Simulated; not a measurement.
## V_Ca in CaO (Fm-3m), charge +1

One charge state (+1) of a vacancy in CaO (Fm-3m), run in a cell of 54 host atoms with 1 Ca taken out.

Main program and level: unnamed code; plane-wave PAW DFT, r2SCAN; relaxation and single points of a defect supercell at fixed charge in a uniform background.

## (1) Set-up

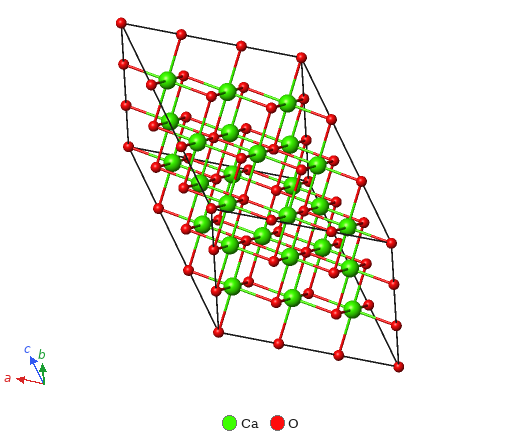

The cell as given, from a free direction (calcium green, oxygen red). Bonds to atoms that aren't drawn are left out. Some periodic images of atoms are drawn too.

The cell holds 53 atoms: 26 Ca and 27 O. Cell: a = 10.020 Å, b = 10.020 Å, c = 10.020 Å, α = 60.0°, β = 60.0°, γ = 60.0°. It derives from CaO (space group Fm-3m). Nearest the centre at fractional (0.667, 0.667, 0.333): O28 at 2.36 Å, O32 at 2.36 Å, O44 at 2.36 Å, O34 at 2.36 Å, O50 at 2.36 Å, O46 at 2.36 Å, Ca15 at 3.34 Å, Ca39 at 3.34 Å. The cell carries charge +1.

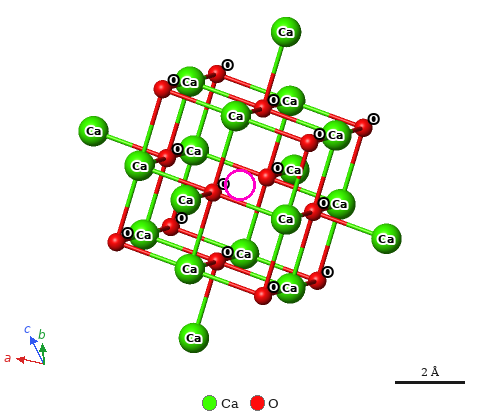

The atoms within 5 Å of the centre. A ring marks the centre wherever it is empty.

Screening for the image-charge correction: ε∞ = 3.85, ε0 = 16.67, computed on the host (DFPT, PBEsol, on the r2SCAN cell), and a cell off the functional's own equilibrium shifts the ionic part.

The relaxed host is scaled by −1.5 % along all axes; the dielectric constants are those of the unstrained host.

The cell's shortest repeat is 10.0 Å.

Spin is on, and the cell's moment is fixed at 1 μB.

## (2) Relaxation, r2SCAN

Random displacements of about 0.05 Å break the site symmetry at the start, so that the relaxation can reach a distorted minimum if there is one. Forces are taken at one point at (¼, ¼, ¼). The cell holds 1 electron fewer than the neutral one, with a uniform background that keeps it neutral on the whole. The electron count is odd, so at least one spin is unpaired; this run locks the moment at 1 μB.

A first try with fixed occupations did not converge (175 cycles in all, 7.7 min). This run has a Fermi–Dirac width of 0.01 eV.

File qp1_M1.relax_smeared/input.yaml:

```yaml
crystal:
  lattice:
    - [0.0, 7.085181, 7.085181]
    - [7.085181, 0.0, 7.085181]
    - [7.085181, 7.085181, 0.0]
  atoms:
    - { symbol: Ca, position: [0.0, 0.0, 0.0] }
    - { symbol: O, position: [0.16666667, 0.16666667, 0.16666667] }
    - { symbol: Ca, position: [0.0, 0.0, 0.33333333] }
    - { symbol: O, position: [0.16666667, 0.16666667, 0.5] }
    - { symbol: Ca, position: [0.0, 0.0, 0.66666667] }
    - { symbol: O, position: [0.16666667, 0.16666667, 0.83333333] }
    - { symbol: Ca, position: [0.0, 0.33333333, 0.0] }
    - { symbol: O, position: [0.16666667, 0.5, 0.16666667] }
    - { symbol: Ca, position: [0.0, 0.33333333, 0.33333333] }
    - { symbol: O, position: [0.16666667, 0.5, 0.5] }
    - { symbol: Ca, position: [0.0, 0.33333333, 0.66666667] }
    - { symbol: O, position: [0.16666667, 0.5, 0.83333333] }
    - { symbol: Ca, position: [0.0, 0.66666667, 0.0] }
    - { symbol: O, position: [0.16666667, 0.83333333, 0.16666667] }
    - { symbol: Ca, position: [0.0, 0.66666667, 0.33333333] }
    - { symbol: O, position: [0.16666667, 0.83333333, 0.5] }
    - { symbol: Ca, position: [0.0, 0.66666667, 0.66666667] }
    - { symbol: O, position: [0.16666667, 0.83333333, 0.83333333] }
    - { symbol: Ca, position: [0.33333333, 0.0, 0.0] }
    - { symbol: O, position: [0.5, 0.16666667, 0.16666667] }
    - { symbol: Ca, position: [0.33333333, 0.0, 0.33333333] }
    - { symbol: O, position: [0.5, 0.16666667, 0.5] }
    - { symbol: Ca, position: [0.33333333, 0.0, 0.66666667] }
    - { symbol: O, position: [0.5, 0.16666667, 0.83333333] }
    - { symbol: Ca, position: [0.33333333, 0.33333333, 0.0] }
    - { symbol: O, position: [0.5, 0.5, 0.16666667] }
    - { symbol: Ca, position: [0.33333333, 0.33333333, 0.33333333] }
    - { symbol: O, position: [0.5, 0.5, 0.5] }
    - { symbol: Ca, position: [0.33333333, 0.33333333, 0.66666667] }
    - { symbol: O, position: [0.5, 0.5, 0.83333333] }
    - { symbol: Ca, position: [0.33333333, 0.66666667, 0.0] }
    - { symbol: O, position: [0.5, 0.83333333, 0.16666667] }
    - { symbol: Ca, position: [0.33333333, 0.66666667, 0.33333333] }
    - { symbol: O, position: [0.5, 0.83333333, 0.5] }
    - { symbol: Ca, position: [0.33333333, 0.66666667, 0.66666667] }
    - { symbol: O, position: [0.5, 0.83333333, 0.83333333] }
    - { symbol: Ca, position: [0.66666667, 0.0, 0.0] }
    - { symbol: O, position: [0.83333333, 0.16666667, 0.16666667] }
    - { symbol: Ca, position: [0.66666667, 0.0, 0.33333333] }
    - { symbol: O, position: [0.83333333, 0.16666667, 0.5] }
    - { symbol: Ca, position: [0.66666667, 0.0, 0.66666667] }
    - { symbol: O, position: [0.83333333, 0.16666667, 0.83333333] }
    - { symbol: Ca, position: [0.66666667, 0.33333333, 0.0] }
    - { symbol: O, position: [0.83333333, 0.5, 0.16666667] }
    - { symbol: Ca, position: [0.66666667, 0.33333333, 0.33333333] }
    - { symbol: O, position: [0.83333333, 0.5, 0.5] }
    - { symbol: Ca, position: [0.66666667, 0.33333333, 0.66666667] }
    - { symbol: O, position: [0.83333333, 0.5, 0.83333333] }
    - { symbol: Ca, position: [0.66666667, 0.66666667, 0.0] }
    - { symbol: O, position: [0.83333333, 0.83333333, 0.16666667] }
    - { symbol: O, position: [0.83333333, 0.83333333, 0.5] }
    - { symbol: Ca, position: [0.66666667, 0.66666667, 0.66666667] }
    - { symbol: O, position: [0.83333333, 0.83333333, 0.83333333] }
  host:
    repeats: [3, 3, 3]
    atoms:
      - { symbol: Ca, position: [0.0, 0.0, 0.0] }
      - { symbol: O, position: [0.5, 0.5, 0.5] }
total_charge: 1
basis:
  ecutwfc: 500
  xc_grid: 2
hamiltonian:
  xc: r2scan
  pseudopotentials: { kind: paw, paw: { folder: soft_1 } }
kpoints:
  mp_grid: { grid: [1, 1, 1], shift: [0.25, 0.25, 0.25] }
magnetization:
  spin_polarized: true
  initial_magnetization: 1
  spin_locking: { lock_magnetization: hard }
scf:
  occupations: { method: fermi_dirac, width: 0.01 }
  max_iter: 60
output:
  forces: true
  charged_corrections:
    epsilon: 3.85
    static_epsilon: 16.67
    defect_position: [0.666667, 0.666667, 0.333333]
relax:
  f_tol: 0.02
  max_steps: 80
  random_displacement: { amplitude: 0.05, seed: 3789 }
checkpoint:
  write: "../qp1_M1.relax_smeared.run"
  compress: false
  write_wavefunctions: true
  write_every: 100000
```

Command:

```console
$ dft run input.yaml --threads 4 --pin off --max-ram 15073MiB --backend cpu --events-out ev --progress --plain --runs-dir out
```

Numbers of over 12 decimals in the logs are rounded to 6 here.

The program printed:

```text
[... repeated set-up lines and file paths are left out, and long positions are rounded to six places ...]
Warning: This run holds its total moment fixed (magnetization.spin_locking.lock_magnetization: hard) and mixes its density by anderson or broyden (scf.mixing.algorithm, typed or taken by auto). [...]
Engine: dft, aarch64-unknown-linux-gnu
Pseudopotentials: kind: paw
Pseudopotential: Ca, paw, valence charge 10, recommended cutoff 500 eV (meta_gga), soft_1/Ca.paw
Pseudopotential: O, paw, valence charge 6, recommended cutoff 500 eV (meta_gga), soft_1/O.paw
Functional definition: r2SCAN
  parameter k0 = 0.174
  parameter k1 = 0.065
  parameter a1 = 4.9479
  exchange = r2scan_x(k0 = k0, k1 = k1, a1 = a1)
  correlation = r2scan_c
Crystal: 53 atoms, lattice volume = 711.349 Å³
Basis set: ecut = 500 eV, 18149 PW (Γ), exchange–correlation on 150×150×150 points (8 copies of the dense FFT grid, shifted against one another)
Bands: 264, of which v1, the nominal top of the filled ones, is band 211 counted from 1 (210 counted from 0)
Symmetry: 1 space group operations
k-points: 1
Non-local potential: Ca, projectors of the file, l = 0: 3, l = 1: 2, l = 2: 2
Non-local potential: O, projectors of the file, l = 0: 2, l = 1: 2, l = 2: 1
PAW form: soft (Blöchl's): semilocal exchange-correlation on the pseudo side does not see the compensation charge
PAW frozen core: Ca, regenerated for the run's functional (the file was generated under x = pbe(κ = 0.804, μ = 0.219515), c = pbe(β = 0.066725))
PAW frozen core: O, regenerated for the run's functional (the file was generated under x = pbe(κ = 0.804, μ = 0.219515), c = pbe(β = 0.066725))
PAW one-centre angular grid: Ca, 302 points (default); XC on 160 Gauss nodes
PAW one-centre angular grid: O, 302 points (default); XC on 160 Gauss nodes
Initial density: superposition of atomic densities (chi_scale 0.1, normalization cell, long waves kept (reshape's long-wave potential 0.27 eV rms))
Starting moments: Σ|m| = 1 μB on 53 of 53 sites
Initial wavefunctions: pseudopotential atomic-orbital guess
Functional: x = r2scan, c = r2scan; τ floored in thin density (d = 2e-4 eV/Å³)
SCF iter   1: F=—  HF=-62824.397397 eV  |F-HF|=—  |Δ(HF+E_count)|=         —  Δρ=5.10e-2 (↑4.69e-2 ↓5.10e-2)  dr2=7.89e1  dr2_τ=4.94e-1  dr2_m=1.90e-1  M=1.000 μB ∫|m|=1.077 μB  β_m=1.20  ethr=3.10e-3  ⟨swp⟩=7.0  Hψ=2246  notcnv=0  defer=86
preconditioner: auto → Resta (q_TF=auto, 2.500 Å⁻¹)  ε∞=3.3  [insulator: Δε(μ)=0.201 eV  Ē_g=17.787 eV  σ=0.010 eV  W_gap=1.00  n_scr=168 (ndim 8)  ℏωp=26.7 eV  f_vac=0.001  D(μ)=0.01/eV (n_scr^D=0)  ε∞_Penn≈3.3]
spin=Collinear: Resta preconditioning applied to the charge; magnetization (m = ρ↑ − ρ↓) channel mixes plain (no charge-response kernel on spin).
SCF iter   2: F=—  HF=-62816.307015 eV  |F-HF|=—  |Δ(HF+E_count)|=    8.09e0  Δρ=3.03e-2 (↑2.93e-2 ↓3.03e-2)  dr2=3.26e1  dr2_τ=5.14e-1  dr2_m=2.03e-1  M=1.000 μB ∫|m|=1.412 μB  β_m=1.20  ethr=3.10e-3  ⟨swp⟩=4.0  Hψ=1262  notcnv=0  defer=92  κ⁻¹=1.0e0(r=1)
SCF iter   3: F=—  HF=-62814.836086 eV  |F-HF|=—  |Δ(HF+E_count)|=    1.47e0  Δρ=2.30e-2 (↑2.27e-2 ↓2.30e-2)  dr2=1.83e1  dr2_τ=2.70e-1  dr2_m=9.34e-2  M=1.000 μB ∫|m|=1.387 μB  β_m=1.20  ethr=3.10e-3  ⟨swp⟩=2.0  Hψ=836  notcnv=0  defer=92  κ⁻¹=3.0e-1(r=2)
SCF iter   4: F=—  HF=-62814.781700 eV  |F-HF|=—  |Δ(HF+E_count)|=   5.44e-2  Δρ=2.33e-2 (↑2.33e-2 ↓2.29e-2)  dr2=2.05e1  dr2_τ=2.61e-1  dr2_m=9.18e-2  M=1.000 μB ∫|m|=1.466 μB  β_m=1.20  ethr=3.10e-3  ⟨swp⟩=2.0  Hψ=571  notcnv=0  defer=92  κ⁻¹=1.8e-1(r=3)
SCF iter   5: F=—  HF=-62814.239469 eV  |F-HF|=—  |Δ(HF+E_count)|=   5.42e-1  Δρ=1.44e-2 (↑1.42e-2 ↓1.44e-2)  dr2=6.54e0  dr2_τ=6.14e-2  dr2_m=1.26e-1  M=1.000 μB ∫|m|=2.272 μB  β_m=1.20  ethr=3.10e-3  ⟨swp⟩=2.0  Hψ=545  notcnv=0  defer=92  κ⁻¹=2.5e-2(r=4)
SCF iter   6: F=—  HF=-62814.220746 eV  |F-HF|=—  |Δ(HF+E_count)|=   1.87e-2  Δρ=1.01e-2 (↑1.01e-2 ↓1.01e-2)  dr2=3.02e0  dr2_τ=4.65e-2  dr2_m=9.89e-2  M=1.000 μB ∫|m|=2.073 μB  β_m=1.20  ethr=1.55e-3  ⟨swp⟩=2.0  Hψ=546  notcnv=0  defer=92  κ⁻¹=1.2e-2(r=5)
SCF iter   7: F=—  HF=-62814.716939 eV  |F-HF|=—  |Δ(HF+E_count)|=   4.96e-1  Δρ=1.86e-2 (↑7.46e-3 ↓1.86e-2)  dr2=4.65e0  dr2_τ=7.47e-2  dr2_m=5.21e-1  M=1.000 μB ∫|m|=2.805 μB  β_m=1.20  ethr=7.18e-4  ⟨swp⟩=2.5  Hψ=741  notcnv=0  defer=92  κ⁻¹=7.7e-3(r=6)
SCF iter   8: F=—  HF=-62814.781941 eV  |F-HF|=—  |Δ(HF+E_count)|=   6.50e-2  Δρ=1.55e-2 (↑8.79e-3 ↓1.55e-2)  dr2=3.93e0  dr2_τ=5.56e-2  dr2_m=3.71e-1  M=1.000 μB ∫|m|=2.951 μB  β_m=1.20  ethr=7.18e-4  ⟨swp⟩=1.5  Hψ=604  notcnv=0  defer=92  κ⁻¹=2.4e-3(r=7)
SCF iter   9: F=—  HF=-62814.875143 eV  |F-HF|=—  |Δ(HF+E_count)|=   9.32e-2  Δρ=1.02e-2 (↑1.02e-2 ↓8.90e-3)  dr2=2.87e0  dr2_τ=3.15e-2  dr2_m=1.25e-1  M=1.000 μB ∫|m|=3.103 μB  β_m=1.20  ethr=7.18e-4  ⟨swp⟩=2.5  Hψ=664  notcnv=0  defer=92  κ⁻¹=9.5e-4(r=8)
SCF iter  10: F=—  HF=-62814.975719 eV  |F-HF|=—  |Δ(HF+E_count)|=   1.01e-1  Δρ=9.73e-3 (↑9.73e-3 ↓8.27e-3)  dr2=2.56e0  dr2_τ=2.65e-2  dr2_m=1.12e-1  M=1.000 μB ∫|m|=3.122 μB  β_m=1.20  ethr=6.81e-4  ⟨swp⟩=2.0  Hψ=700  notcnv=0  defer=92  κ⁻¹=1.1e-3(r=8)
[...]
relax step  10: F+E_penalty+E_count = -62816.14546382 eV  Δ(F+E_penalty+E_count) = -4.374e-3 eV  max|allowed force component| = 3.459e-2 eV/Å  Δτ_max = 0.0091 Å  (12 SCF iters, dr2 threshold 1.50e-6 eV, accepted)
[...]
relax step  11: F+E_penalty+E_count = -62816.14590802 eV  Δ(F+E_penalty+E_count) = -4.442e-4 eV  max|allowed force component| = 1.118e-2 eV/Å  Δτ_max = 0.0038 Å  (11 SCF iters, accepted)
NSCF: frozen V_eff on 1 k-points
the band table was solved once a step of the walk had ended and its energy, with any forces and stress, was formed, with the checks that follow a solve (2262 applications of the Hamiltonian). They found nothing against the state; [...]
iter 1 solved again at ethr=4.63e-12 eV; its pass at ethr=3.10e-3 eV (dr2=1.95e-8 eV) is discarded
SCF iter   1: F=—  HF=-62816.145908 eV  |F-HF|=—  |Δ(HF+E_count)|=         —  Δρ=1.19e-6 (↑1.11e-6 ↓1.19e-6)  dr2=1.93e-8  dr2_τ=5.83e-10  dr2_m=7.98e-10  M=1.000 μB ∫|m|=2.446 μB  β_m=1.20  ethr=4.63e-12  ⟨swp⟩=1.0  Hψ=1468  notcnv=0
SCF iter   2: F=-62816.145908 eV  HF=-62816.145908 eV  |F-HF|=6.43e-9  |Δ(HF+E_count)|=   4.85e-9  Δρ=8.59e-7 (↑8.47e-7 ↓8.59e-7)  dr2=9.64e-9  dr2_τ=3.04e-10  dr2_m=3.65e-10  M=1.000 μB ∫|m|=2.446 μB  ethr=4.58e-12  ⟨swp⟩=2.0  Hψ=905  notcnv=0
SCF 12 converged in 2 iterations: F = -62816.145908 eV  dr2 = 9.64e-9
NSCF: frozen V_eff on 1 k-points
the band table was solved once a step of the walk had ended and its energy, with any forces and stress, was formed, with the checks that follow a solve (1759 applications of the Hamiltonian). They found nothing against the state; [...]
SCF converged after 2 iterations
Stability not checked: this state was not tested for a lower state beside it, because the mixer in use, unlike msr1, does not test its closes by its own steps (another_mixer; see scf.mixing.algorithm and scf.lower_state_search)
Magnetization: 1.0000 μB (211.0000 up, 210.0000 down)
Absolute magnetization: 2.4757 μB (∫|ρ↑−ρ↓|, with the PAW one-centre terms)
Spin contamination: 0.7306 ħ² per cell (⟨S²⟩ above its minimum at these occupations)
Per-site moments (μB) at R_I (Å): [(0.00222857, 0.919399), (-0.00844548, 0.973672), (0.000426471, 0.973672), [... 50 left out ...]
Free energy (F): -62816.145908 eV
Harris-Foulkes:  -62816.145908 eV  (|F-HF|=6.43e-9)
Internal energy: -62816.141468 eV  (E = F + TS)
E sigma→0 (E₀):  -62816.143688 eV
Entropy (-TS):   -0.004440 eV (-0.084 meV/atom)
Fermi energy:    7.328829 (↑ 7.324845, ↓ 7.393954) eV
--- Per-component energies (eV) ---
  E_band       = -2881.101689
  E_kinetic    = 11283.130613
  E_local      = -23881.927616  (includes V_loc(G=0)·N_el)
  E_nonlocal   = 3731.641578
  E_hartree    = 8028.687939
  E_xc         = -5271.958181
  E_vxc        = -7507.966597  (∫ρ·V_xc dr)
  E_paw        = -27097.260333  (= ΣΔE_a)
  E_vpaw       = -3024.266482  (= ΣTr[D̂ρ^β])
  E_aug_tail   = 0.007504  (compensation charges beyond the density's cutoff)
  E_vtau       = 460.903791  (kinetic-family band-sum trace: ∫τ·v_τ [+ j·A + Jᵃ·Aᵃ] dr)
  E_ewald      = -29601.863256
  E_core_change = -6.599714  (= ΣΔE_core)
  E_smearing   = -0.004440  (= −TS)
  E_closure    = -0.000000  (closes the sum)
  E_deformation_potential = 19.605419  (in the stress; not in F)
  Σ components = -62816.145908   (vs F -62816.145908, Δ=0.00e0)
--- Forces (eV/Å), atoms counted from 1 ---
  atom   1  Ca     0.00701349    -0.00915036    -0.00532668
  atom   2  O      0.00753523     0.00658294    -0.00247640
  [... 25 atoms left out ...]
  atom  28  O     -0.00080469    -0.00139898    -0.00168079
  [... 3 atoms left out ...]
  atom  32  O     -0.00069669    -0.00165336    -0.00138232
  [... 1 atom left out ...]
  atom  34  O     -0.00140065     0.00261662     0.00263502
  atom  35  Ca    -0.00714270     0.00323045    -0.00182611
  [... 8 atoms left out ...]
  atom  44  O     -0.00034622     0.00197759     0.00209749
  atom  45  Ca     0.00246307     0.00208408    -0.00312314
  atom  46  O     -0.00184641     0.00219864     0.00156874
  atom  47  Ca    -0.00186700     0.00709214    -0.00131130
  [... 2 atoms left out ...]
  atom  50  O     -0.00199040     0.00149137     0.00226874
  [... 1 atom left out ...]
  atom  52  Ca     0.00584565    -0.00107424    -0.00159039
  [... 1 atom left out ...]
  max |Σ_I F_I| component: 3.02e-2 eV/Å
--- Charged-cell corrections in eV (Makov–Payne, q = +1.000 e, ε = 16.670) ---
  F (periodic)     = -62816.145908  (uncorrected; the corrections below are reported, never added to it)
  E_corr1          = +0.139743  (monopole, q²α_M/2εL)
  F Makov-Payne    = -62816.006165  (F + E_corr1; no measured alignment; for a localised charge, not one spread in a band: unchecked)
  no potential alignment in this run, which stands beside a crystal: run the host's input off dft write-host-input, and read the two finished runs by dft place-levels (neither reads a slab, a wire or a sheet, whose cell leaves a vacuum)
--- Band table (eV) ---
  k-point 0 ↑: bands = ["-31.2970", "-31.2522", "-31.2254", "-31.2247", [... 256 left out ...] "16.2363", "16.2398", "16.2449", "16.3122"]
  k-point 0 ↓: bands = ["-31.2978", "-31.2526", "-31.2264", "-31.2260", [... 256 left out ...] "16.2388", "16.2498", "16.2500", "16.3139"]
--- Relaxed structure (11 steps of the walk, 11 accepted, 0 SCFs on fresh bases) ---
  F+E_penalty+E_count = -62816.14590802 eV   max|allowed force component| = 1.118e-2 eV/Å
  atoms:
    - { symbol: Ca, position: [0.002238, 0.000654, -0.001332] }
    - { symbol: O, position: [0.167473, 0.166172, 0.166447] }
    [... 25 atoms left out ...]
    - { symbol: O, position: [0.490357, 0.488965, 0.510249] }
    [... 3 atoms left out ...]
    - { symbol: O, position: [0.490360, 0.843541, 0.155671] }
    [... 1 atom left out ...]
    - { symbol: O, position: [0.490208, 0.843681, 0.510385] }
    - { symbol: Ca, position: [0.339571, 0.666447, 0.661115] }
    [... 8 atoms left out ...]
    - { symbol: O, position: [0.844796, 0.488908, 0.155614] }
    - { symbol: Ca, position: [0.667894, 0.337911, 0.332870] }
    - { symbol: O, position: [0.844662, 0.488989, 0.510356] }
    - { symbol: Ca, position: [0.667527, 0.337824, 0.661395] }
    [... 2 atoms left out ...]
    - { symbol: O, position: [0.844660, 0.843654, 0.155693] }
    [... 1 atom left out ...]
    - { symbol: Ca, position: [0.667329, 0.666278, 0.661248] }
    [... 1 atom left out ...]
```

It took 9.1 min on 4 threads of Arm Neoverse V2, shared host; peak memory 3 GiB; 36 min of CPU time.

The steps of the relaxation:

```csv
step,energy less that of the first step (eV),largest force component (eV/Å)
1,0.0000,1.1979
2,-0.9592,0.6621
3,-1.1964,0.2920
4,-1.2132,0.0511
5,-1.2138,0.0256
6,-1.2141,0.0091
7,-1.2142,0.0095
8,-1.2294,0.1808
9,-1.2417,0.0837
10,-1.2461,0.0346
11,-1.2465,0.0112
```

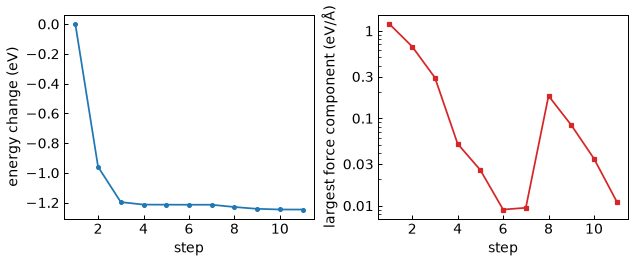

Energy and largest force along the relaxation.

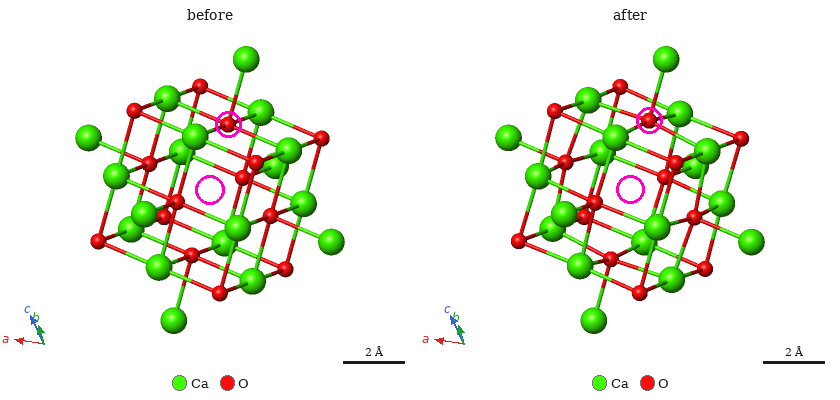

Before and after: the atoms that start within 5 Å of the centre. O34, which moves most, is ringed if it is among them. A ring with no atom in it marks the empty centre.

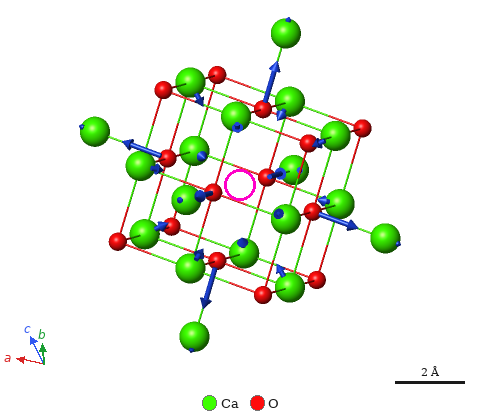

Displacements in the relaxation from the typed sites near the centre, exaggerated, the mean shift taken out; the longest in the cell stands for 0.15 Å. A ring marks the centre wherever it is empty.

The atoms that moved most (Å, from the sites as typed, ahead of the random displacement, the mean shift of all atoms taken out):

```csv
atom,dx,dy,dz,length
O34,0.152,0.000,0.000,0.152
O44,-0.151,-0.001,-0.001,0.151
O28,0.000,0.000,-0.150,0.150
O32,0.000,-0.150,0.000,0.150
O50,0.001,-0.001,0.150,0.150
O46,0.001,0.150,-0.001,0.150
Ca9,0.037,-0.039,-0.001,0.054
Ca13,0.037,-0.001,-0.039,0.054
```

The largest force component ends at 0.0112 eV/Å, within the tolerance of 0.02 eV/Å. The energy fell by 1.25 eV, counted from the randomly displaced start.

The atoms nearest to the centre after the run:

```csv
atom,distance (Å)
O32,2.508
O28,2.508
O34,2.509
O50,2.515
O46,2.515
O44,2.519
Ca21,3.281
Ca35,3.281
Ca39,3.287
Ca33,3.287
Ca52,3.287
Ca49,3.290
Ca45,3.290
Ca37,3.291
Ca47,3.291
Ca13,3.292
```

[end of part 1 of 2]

[Logs are printed without paths, hosts, clocks, repeated set-up lines and the standing remarks that a program may print on its own settings, such as how far it seeks lower states.]

[Hosts, paths, dates, database ids (printed as entryN), source tags and the programs' standing remarks are cut or masked in the printed files.]

[A defect's name tells the site on which it was built; relaxed atoms can leave that site.]

[For some hosts the program warned that the k-mesh of the response run may be too coarse for force constants and the static dielectric constant; such warnings are not shown here.]
